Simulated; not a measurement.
## Br_N in GaN (P6_3mc), charge +1

Aim: the structure, spin and electronic states of Br_N in GaN (P6_3mc) with charge +1. The model is a cell of 72 host atoms with 1 N taken out and 1 Br put in.

Program: an electronic-structure code. Level of theory: plane-wave PAW DFT, r2SCAN; relaxation and single points of a defect supercell at fixed charge in a uniform background. Results are calculated unless marked as measured.

In doubt: warnings of the run leave room for a lower electronic state, so energies may not be the lowest and differences between runs may mislead.

## Step 1: Starting point

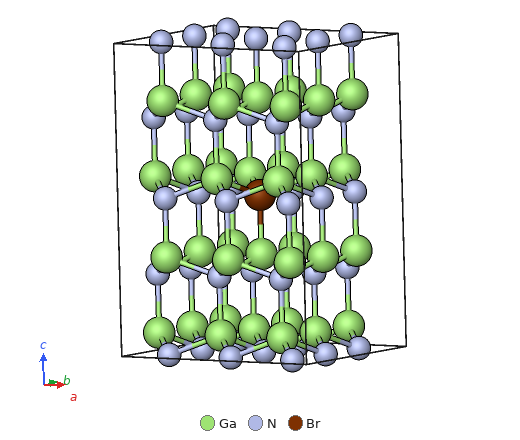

The cell as given, slightly off an axis (gallium green, nitrogen light blue, bromine brown). Some periodic images of atoms are drawn too.

The cell holds 72 atoms: 36 Ga, 35 N and 1 Br. Cell: a = 9.550 Å, b = 9.550 Å, c = 10.368 Å, α = 90.0°, β = 90.0°, γ = 120.0°. It derives from GaN (space group P6_3mc). Nearest the centre at fractional (0.556, 0.444, 0.438): Br35 at 0.00 Å, Ga26 at 1.95 Å, Ga58 at 1.95 Å, Ga34 at 1.95 Å, Ga33 at 1.95 Å, N28 at 3.18 Å, N32 at 3.18 Å, N60 at 3.18 Å. The cell carries charge +1.

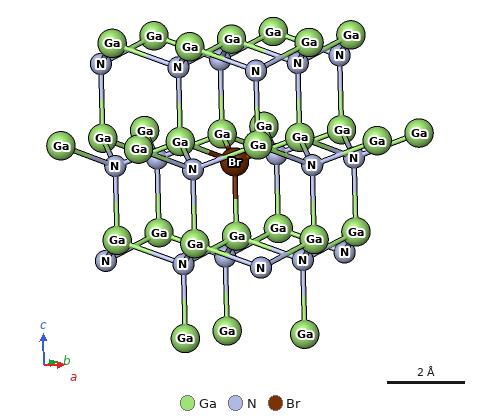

The atoms within 5 Å of the centre.

As a file:

```xyz
72
Lattice="9.5498 0.0000 0.0000 -4.7749 8.2704 0.0000 0.0000 0.0000 10.3677" Properties=species:S:1:pos:R:3 pbc="T T T"
Ga    1.5916    0.9189    2.5873
Ga    0.0000    1.8379    5.1792
N     1.5916    0.9189    4.5405
N     0.0000    1.8379    1.9486
Ga    1.5916    0.9189    7.7711
Ga    0.0000    1.8379   10.3630
N     1.5916    0.9189    9.7243
N     0.0000    1.8379    7.1324
Ga    0.0000    3.6757    2.5873
Ga   -1.5916    4.5947    5.1792
N     0.0000    3.6757    4.5405
N    -1.5916    4.5947    1.9486
Ga    0.0000    3.6757    7.7711
Ga   -1.5916    4.5947   10.3630
N     0.0000    3.6757    9.7243
N    -1.5916    4.5947    7.1324
Ga   -1.5916    6.4325    2.5873
Ga   -3.1833    7.3515    5.1792
N    -1.5916    6.4325    4.5405
N    -3.1833    7.3515    1.9486
Ga   -1.5916    6.4325    7.7711
Ga   -3.1833    7.3515   10.3630
N    -1.5916    6.4325    9.7243
N    -3.1833    7.3515    7.1324
Ga    4.7749    0.9189    2.5873
Ga    3.1833    1.8379    5.1792
N     4.7749    0.9189    4.5405
N     3.1833    1.8379    1.9486
Ga    4.7749    0.9189    7.7711
Ga    3.1833    1.8379   10.3630
N     4.7749    0.9189    9.7243
N     3.1833    1.8379    7.1324
Ga    3.1833    3.6757    2.5873
Ga    1.5916    4.5947    5.1792
Br    3.1833    3.6757    4.5405
N     1.5916    4.5947    1.9486
Ga    3.1833    3.6757    7.7711
Ga    1.5916    4.5947   10.3630
N     3.1833    3.6757    9.7243
N     1.5916    4.5947    7.1324
Ga    1.5916    6.4325    2.5873
Ga    0.0000    7.3515    5.1792
N     1.5916    6.4325    4.5405
N     0.0000    7.3515    1.9486
Ga    1.5916    6.4325    7.7711
Ga    0.0000    7.3515   10.3630
N     1.5916    6.4325    9.7243
N     0.0000    7.3515    7.1324
Ga    7.9582    0.9189    2.5873
Ga    6.3665    1.8379    5.1792
N     7.9582    0.9189    4.5405
N     6.3665    1.8379    1.9486
Ga    7.9582    0.9189    7.7711
Ga    6.3665    1.8379   10.3630
N     7.9582    0.9189    9.7243
N     6.3665    1.8379    7.1324
Ga    6.3665    3.6757    2.5873
Ga    4.7749    4.5947    5.1792
N     6.3665    3.6757    4.5405
N     4.7749    4.5947    1.9486
Ga    6.3665    3.6757    7.7711
Ga    4.7749    4.5947   10.3630
N     6.3665    3.6757    9.7243
N     4.7749    4.5947    7.1324
Ga    4.7749    6.4325    2.5873
Ga    3.1833    7.3515    5.1792
N     4.7749    6.4325    4.5405
N     3.1833    7.3515    1.9486
Ga    4.7749    6.4325    7.7711
Ga    3.1833    7.3515   10.3630
N     4.7749    6.4325    9.7243
N     3.1833    7.3515    7.1324
```

The host's dielectric constants go in as inputs: (5.83, 5.83, 6.02) for the electrons alone, (10.10, 10.10, 11.19) with the ions, computed on the host (DFPT, PBEsol, on the r2SCAN cell), and a cell off the functional's own equilibrium shifts the ionic part.

The cell's shortest repeat is 9.5 Å.

Spin is on, and the cell's moment is fixed at 1 μB.

## Step 2: Geometry, r2SCAN

Random displacements of about 0.05 Å break the site symmetry at the start, so that the relaxation can reach a distorted minimum if there is one. Forces are taken at one point at (¼, ¼, ¼). The cell holds 1 electron fewer than the neutral one, with a uniform background that keeps it neutral on the whole. The electron count is odd, so at least one spin is unpaired; this run locks the moment at 1 μB.

The input, qp1_M1.relax/input.yaml:

```yaml
crystal:
  lattice:
    - [9.54981763, 0.0, 0.0]
    - [-4.77490882, 8.27038467, 0.0]
    - [0.0, 0.0, 10.36766323]
  atoms:
    - { symbol: Ga, position: [0.22222222, 0.11111111, 0.24955312] }
    - { symbol: Ga, position: [0.11111111, 0.22222222, 0.49955312] }
    - { symbol: "N", position: [0.22222222, 0.11111111, 0.43794688] }
    - { symbol: "N", position: [0.11111111, 0.22222222, 0.18794688] }
    - { symbol: Ga, position: [0.22222222, 0.11111111, 0.74955312] }
    - { symbol: Ga, position: [0.11111111, 0.22222222, 0.99955312] }
    - { symbol: "N", position: [0.22222222, 0.11111111, 0.93794688] }
    - { symbol: "N", position: [0.11111111, 0.22222222, 0.68794688] }
    - { symbol: Ga, position: [0.22222222, 0.44444444, 0.24955312] }
    - { symbol: Ga, position: [0.11111111, 0.55555556, 0.49955312] }
    - { symbol: "N", position: [0.22222222, 0.44444444, 0.43794688] }
    - { symbol: "N", position: [0.11111111, 0.55555556, 0.18794688] }
    - { symbol: Ga, position: [0.22222222, 0.44444444, 0.74955312] }
    - { symbol: Ga, position: [0.11111111, 0.55555556, 0.99955312] }
    - { symbol: "N", position: [0.22222222, 0.44444444, 0.93794688] }
    - { symbol: "N", position: [0.11111111, 0.55555556, 0.68794688] }
    - { symbol: Ga, position: [0.22222222, 0.77777778, 0.24955312] }
    - { symbol: Ga, position: [0.11111111, 0.88888889, 0.49955312] }
    - { symbol: "N", position: [0.22222222, 0.77777778, 0.43794688] }
    - { symbol: "N", position: [0.11111111, 0.88888889, 0.18794688] }
    - { symbol: Ga, position: [0.22222222, 0.77777778, 0.74955312] }
    - { symbol: Ga, position: [0.11111111, 0.88888889, 0.99955312] }
    - { symbol: "N", position: [0.22222222, 0.77777778, 0.93794688] }
    - { symbol: "N", position: [0.11111111, 0.88888889, 0.68794688] }
    - { symbol: Ga, position: [0.55555556, 0.11111111, 0.24955312] }
    - { symbol: Ga, position: [0.44444444, 0.22222222, 0.49955312] }
    - { symbol: "N", position: [0.55555556, 0.11111111, 0.43794688] }
    - { symbol: "N", position: [0.44444444, 0.22222222, 0.18794688] }
    - { symbol: Ga, position: [0.55555556, 0.11111111, 0.74955312] }
    - { symbol: Ga, position: [0.44444444, 0.22222222, 0.99955312] }
    - { symbol: "N", position: [0.55555556, 0.11111111, 0.93794688] }
    - { symbol: "N", position: [0.44444444, 0.22222222, 0.68794688] }
    - { symbol: Ga, position: [0.55555556, 0.44444444, 0.24955312] }
    - { symbol: Ga, position: [0.44444444, 0.55555556, 0.49955312] }
    - { symbol: Br, position: [0.55555556, 0.44444444, 0.43794688] }
    - { symbol: "N", position: [0.44444444, 0.55555556, 0.18794688] }
    - { symbol: Ga, position: [0.55555556, 0.44444444, 0.74955312] }
    - { symbol: Ga, position: [0.44444444, 0.55555556, 0.99955312] }
    - { symbol: "N", position: [0.55555556, 0.44444444, 0.93794688] }
    - { symbol: "N", position: [0.44444444, 0.55555556, 0.68794688] }
    - { symbol: Ga, position: [0.55555556, 0.77777778, 0.24955312] }
    - { symbol: Ga, position: [0.44444444, 0.88888889, 0.49955312] }
    - { symbol: "N", position: [0.55555556, 0.77777778, 0.43794688] }
    - { symbol: "N", position: [0.44444444, 0.88888889, 0.18794688] }
    - { symbol: Ga, position: [0.55555556, 0.77777778, 0.74955312] }
    - { symbol: Ga, position: [0.44444444, 0.88888889, 0.99955312] }
    - { symbol: "N", position: [0.55555556, 0.77777778, 0.93794688] }
    - { symbol: "N", position: [0.44444444, 0.88888889, 0.68794688] }
    - { symbol: Ga, position: [0.88888889, 0.11111111, 0.24955312] }
    - { symbol: Ga, position: [0.77777778, 0.22222222, 0.49955312] }
    - { symbol: "N", position: [0.88888889, 0.11111111, 0.43794688] }
    - { symbol: "N", position: [0.77777778, 0.22222222, 0.18794688] }
    - { symbol: Ga, position: [0.88888889, 0.11111111, 0.74955312] }
    - { symbol: Ga, position: [0.77777778, 0.22222222, 0.99955312] }
    - { symbol: "N", position: [0.88888889, 0.11111111, 0.93794688] }
    - { symbol: "N", position: [0.77777778, 0.22222222, 0.68794688] }
    - { symbol: Ga, position: [0.88888889, 0.44444444, 0.24955312] }
    - { symbol: Ga, position: [0.77777778, 0.55555556, 0.49955312] }
    - { symbol: "N", position: [0.88888889, 0.44444444, 0.43794688] }
    - { symbol: "N", position: [0.77777778, 0.55555556, 0.18794688] }
    - { symbol: Ga, position: [0.88888889, 0.44444444, 0.74955312] }
    - { symbol: Ga, position: [0.77777778, 0.55555556, 0.99955312] }
    - { symbol: "N", position: [0.88888889, 0.44444444, 0.93794688] }
    - { symbol: "N", position: [0.77777778, 0.55555556, 0.68794688] }
    - { symbol: Ga, position: [0.88888889, 0.77777778, 0.24955312] }
    - { symbol: Ga, position: [0.77777778, 0.88888889, 0.49955312] }
    - { symbol: "N", position: [0.88888889, 0.77777778, 0.43794688] }
    - { symbol: "N", position: [0.77777778, 0.88888889, 0.18794688] }
    - { symbol: Ga, position: [0.88888889, 0.77777778, 0.74955312] }
    - { symbol: Ga, position: [0.77777778, 0.88888889, 0.99955312] }
    - { symbol: "N", position: [0.88888889, 0.77777778, 0.93794688] }
    - { symbol: "N", position: [0.77777778, 0.88888889, 0.68794688] }
  host:
    repeats: [3, 3, 2]
    atoms:
      - { symbol: Ga, position: [0.66666667, 0.33333333, 0.49910624] }
      - { symbol: Ga, position: [0.33333333, 0.66666667, 0.99910624] }
      - { symbol: "N", position: [0.66666667, 0.33333333, 0.87589376] }
      - { symbol: "N", position: [0.33333333, 0.66666667, 0.37589376] }
total_charge: 1
basis:
  ecutwfc: 500
  xc_grid: 2
hamiltonian:
  xc: r2scan
  pseudopotentials: { kind: paw, paw: { folder: soft_1 } }
kpoints:
  mp_grid: { grid: [1, 1, 1], shift: [0.25, 0.25, 0.25] }
magnetization:
  spin_polarized: true
  initial_magnetization: 1
  spin_locking: { lock_magnetization: hard }
scf:
  occupations: { method: fixed }
  max_iter: 100
output:
  forces: true
  charged_corrections:
    epsilon: [5.83, 5.83, 6.02]
    static_epsilon: [10.1, 10.1, 11.19]
    defect_position: [0.555556, 0.444444, 0.437947]
relax:
  f_tol: 0.02
  max_steps: 80
  random_displacement: { amplitude: 0.05, seed: 425 }
checkpoint:
  write: "../qp1_M1.relax.run"
  compress: false
  write_wavefunctions: true
  write_every: 100000
```

Command:

```bash
> dft run input.yaml --threads 8 --pin off --max-ram 15073MiB --backend cpu --events-out ev --progress --plain --runs-dir out
```

Numbers of over 12 decimals in the logs are rounded to 6 here.

The program printed:

```text
[... repeated set-up lines and file paths are left out, and long positions are rounded to six places ...]
Warning: This run holds its total moment fixed (magnetization.spin_locking.lock_magnetization: hard) and mixes its density by anderson or broyden (scf.mixing.algorithm, typed or taken by auto). [...]
Engine: dft, aarch64-unknown-linux-gnu
Pseudopotentials: kind: paw
Pseudopotential: Ga, paw, valence charge 13, recommended cutoff 500 eV (meta_gga), soft_1/Ga.paw
Pseudopotential: N, paw, valence charge 5, recommended cutoff 500 eV (meta_gga), soft_1/N.paw
Pseudopotential: Br, paw, valence charge 7, recommended cutoff 500 eV (meta_gga), soft_1/Br.paw
Functional definition: r2SCAN
  parameter k0 = 0.174
  parameter k1 = 0.065
  parameter a1 = 4.9479
  exchange = r2scan_x(k0 = k0, k1 = k1, a1 = a1)
  correlation = r2scan_c
Crystal: 72 atoms, lattice volume = 818.845 Å³
Basis set: ecut = 500 eV, 20899 PW (Γ), exchange–correlation on 144×144×160 points (8 copies of the dense FFT grid, shifted against one another)
Bands: 397, of which v1, the nominal top of the filled ones, is band 325 counted from 1 (324 counted from 0)
Symmetry: 1 space group operations
k-points: 1
Non-local potential: Ga, projectors of the file, l = 0: 2, l = 1: 2, l = 2: 3, l = 3: 1
Non-local potential: N, projectors of the file, l = 0: 2, l = 1: 2, l = 2: 1
Non-local potential: Br, projectors of the file, l = 0: 2, l = 1: 2, l = 2: 2
PAW form: soft (Blöchl's): semilocal exchange-correlation on the pseudo side does not see the compensation charge
PAW frozen core: Ga, regenerated for the run's functional (the file was generated under x = pbe(κ = 0.804, μ = 0.219515), c = pbe(β = 0.066725))
PAW frozen core: N, regenerated for the run's functional (the file was generated under x = pbe(κ = 0.804, μ = 0.219515), c = pbe(β = 0.066725))
PAW frozen core: Br, regenerated for the run's functional (the file was generated under x = pbe(κ = 0.804, μ = 0.219515), c = pbe(β = 0.066725))
PAW one-centre angular grid: Ga, 590 points (default); XC on 160 Gauss nodes
PAW one-centre angular grid: N, 302 points (default); XC on 160 Gauss nodes
PAW one-centre angular grid: Br, 302 points (default); XC on 160 Gauss nodes
Initial density: superposition of atomic densities (chi_scale 0.1, normalization cell, long waves kept (reshape's long-wave potential 0.04 eV rms))
Starting moments: Σ|m| = 1 μB on 72 of 72 sites
Initial wavefunctions: pseudopotential atomic-orbital guess
Functional: x = r2scan, c = r2scan; τ floored in thin density (d = 2e-4 eV/Å³)
SCF iter   1: F=—  HF=-152777.980059 eV  |F-HF|=—  |Δ(HF+E_count)|=         —  Δρ=6.15e-2 (↑5.97e-2 ↓6.15e-2)  dr2=1.07e2  dr2_τ=2.60e0  dr2_m=2.05e-2  M=1.000 μB ∫|m|=1.037 μB  β_m=1.20  ethr=3.10e-3  ⟨swp⟩=4.0  Hψ=2118  notcnv=0  defer=138
preconditioner: auto → Resta (q_TF=auto, 2.625 Å⁻¹)  ε∞=4.3  [insulator: Δε(μ)=0.742 eV  Ē_g=18.099 eV  n_scr=236 (ndim 8)  ℏωp=33.1 eV  f_vac=0.000  ε∞_Penn≈4.3]
spin=Collinear: Resta preconditioning applied to the charge; magnetization (m = ρ↑ − ρ↓) channel mixes plain (no charge-response kernel on spin).
SCF iter   2: F=—  HF=-152759.563156 eV  |F-HF|=—  |Δ(HF+E_count)|=    1.84e1  Δρ=3.83e-2 (↑3.83e-2 ↓3.79e-2)  dr2=3.86e1  dr2_τ=1.44e-1  dr2_m=8.18e-4  M=1.000 μB ∫|m|=1.094 μB  β_m=1.20  ethr=3.10e-3  ⟨swp⟩=2.0  Hψ=1514  notcnv=0  defer=138  κ⁻¹=1.0e0(r=1)
SCF iter   3: F=—  HF=-152754.909976 eV  |F-HF|=—  |Δ(HF+E_count)|=    4.65e0  Δρ=1.70e-2 (↑1.67e-2 ↓1.70e-2)  dr2=5.47e0  dr2_τ=3.42e-2  dr2_m=1.68e-3  M=1.000 μB ∫|m|=1.134 μB  β_m=1.20  ethr=3.10e-3  ⟨swp⟩=3.5  Hψ=1657  notcnv=0  defer=137  κ⁻¹=7.1e-2(r=2)
[...]
Magnetization: 1.0000 μB (325.0000 up, 324.0000 down)
Absolute magnetization: 1.1641 μB (∫|ρ↑−ρ↓|, with the PAW one-centre terms)
Spin contamination: 0.0038 ħ² per cell (⟨S²⟩ above its minimum at these occupations)
Per-site moments (μB) at R_I (Å): [(-3.79895940627046e-5, 0.797343), (0.00211076, 0.788150), (0.00574854, 0.779157), [... 69 left out ...]
Free energy (F): -152765.639847 eV
Harris-Foulkes:  -152765.639847 eV  (|F-HF|=2.72e-8)
Internal energy: -152765.639847 eV  (E = F + TS)
E sigma→0 (E₀):  -152765.639847 eV
Fermi energy:    12.621629 (↑ 12.621629, ↓ 9.350969) eV
--- Per-component energies (eV) ---
  E_band       = -421.915931
  E_kinetic    = 8672.720063
  E_local      = -51380.942051  (includes V_loc(G=0)·N_el)
  E_nonlocal   = -1894.225334
  E_hartree    = 32616.510381
  E_xc         = -4297.869220
  E_vxc        = -5079.200899  (∫ρ·V_xc dr)
  E_paw        = -79291.956957  (= ΣΔE_a)
  E_vpaw       = -16248.509219  (= ΣTr[D̂ρ^β])
  E_aug_tail   = 0.000971  (compensation charges beyond the density's cutoff)
  E_vtau       = 275.221016  (kinetic-family band-sum trace: ∫τ·v_τ [+ j·A + Jᵃ·Aᵃ] dr)
  E_ewald      = -57165.174387
  E_core_change = -24.703314  (= ΣΔE_core)
  E_smearing   = -0.000000  (= −TS)
  E_closure    = -0.000000  (closes the sum)
  E_deformation_potential = 18.297250  (in the stress; not in F)
  Σ components = -152765.639847   (vs F -152765.639847, Δ=0.00e0)
--- Forces (eV/Å), atoms counted from 1 ---
  atom   1  Ga    -0.00091407    -0.00042255     0.00291191
  atom   2  Ga     0.00463967     0.00451088     0.00502623
  [... 23 atoms left out ...]
  atom  26  Ga    -0.00538625     0.00054290     0.00609032
  [... 1 atom left out ...]
  atom  28  N     -0.00214777     0.00035020    -0.00113845
  [... 3 atoms left out ...]
  atom  32  N     -0.00223415     0.00320267     0.00087214
  atom  33  Ga    -0.00147005     0.00212598     0.00104850
  atom  34  Ga     0.00069430    -0.00246060     0.00176140
  atom  35  Br    -0.00497162     0.00265938     0.00464026
  atom  36  N      0.00136301    -0.00035648     0.00112192
  [... 21 atoms left out ...]
  atom  58  Ga    -0.00138589     0.00382261     0.00683207
  [... 1 atom left out ...]
  atom  60  N     -0.00255796     0.00059429    -0.00185116
  [... 3 atoms left out ...]
  atom  64  N     -0.00517191    -0.00201760     0.00334084
  [... 8 atoms left out ...]
  max |Σ_I F_I| component: 4.97e-3 eV/Å
--- Charged-cell corrections in eV (Makov–Payne, q = +1.000 e, ε = [10.100, 10.100, 11.190]) ---
  F (periodic)     = -152765.639847  (uncorrected; the corrections below are reported, never added to it)
  E_corr1          = +0.209877  (monopole, q²α_M/2ε̄L, of the cell on which ε is isotropic)
  F Makov-Payne    = -152765.429970  (F + E_corr1; no measured alignment; for a localised charge, not one spread in a band: unchecked)
  no potential alignment in this run, which stands beside a crystal: run the host's input off dft write-host-input, and read the two finished runs by dft place-levels (neither reads a slab, a wire or a sheet, whose cell leaves a vacuum)
--- Band table (eV) ---
  k-point 0 ↑: bands = ["-7.8022", "-6.9943", "-6.8553", "-6.7681", [... 389 left out ...] "18.8018", "18.9039", "19.0035", "19.1357"]
  k-point 0 ↓: bands = ["-7.7993", "-6.9812", "-6.8462", "-6.7526", [... 389 left out ...] "18.8231", "18.9238", "19.0263", "19.1572"]
--- Relaxed structure (16 steps of the walk, 16 accepted, 0 SCFs on fresh bases) ---
  F+E_penalty+E_count = -152765.63984666 eV   max|allowed force component| = 6.755e-3 eV/Å
  atoms:
    - { symbol: Ga, position: [0.222213, 0.109502, 0.247366] }
    - { symbol: Ga, position: [0.110487, 0.220947, 0.499673] }
    [... 23 atoms left out ...]
    - { symbol: Ga, position: [0.423417, 0.176775, 0.513290] }
    [... 1 atom left out ...]
    - { symbol: N, position: [0.442930, 0.215823, 0.182650] }
    [... 3 atoms left out ...]
    - { symbol: N, position: [0.443860, 0.217603, 0.693175] }
    - { symbol: Ga, position: [0.556706, 0.443295, 0.200334] }
    - { symbol: Ga, position: [0.405647, 0.594070, 0.522002] }
    - { symbol: Br, position: [0.550260, 0.449747, 0.436281] }
    - { symbol: N, position: [0.443273, 0.556649, 0.179553] }
    [... 21 atoms left out ...]
    - { symbol: Ga, position: [0.823191, 0.576495, 0.513275] }
    [... 1 atom left out ...]
    - { symbol: N, position: [0.784161, 0.557036, 0.182732] }
    [... 3 atoms left out ...]
    - { symbol: N, position: [0.782263, 0.556043, 0.693108] }
    [... 8 atoms left out ...]
[key lines of the parts left out:]
SCF converged after 2 iterations
```

Run time: 8.4 min. Hardware: 8 threads of Arm Neoverse V2, shared host; peak memory 5 GiB.

[end of part 1 of 2]

[Logs are printed without paths, hosts, clocks, repeated set-up lines and the standing remarks that a program may print on its own settings, such as how far it seeks lower states.]

[Hosts, paths, dates, database ids (printed as entryN), source tags and the programs' standing remarks are cut or masked in the printed files.]

[A defect's name tells the site on which it was built; relaxed atoms can leave that site.]

[For some hosts the program warned that the k-mesh of the response run may be too coarse for force constants and the static dielectric constant; such warnings are not shown here.]
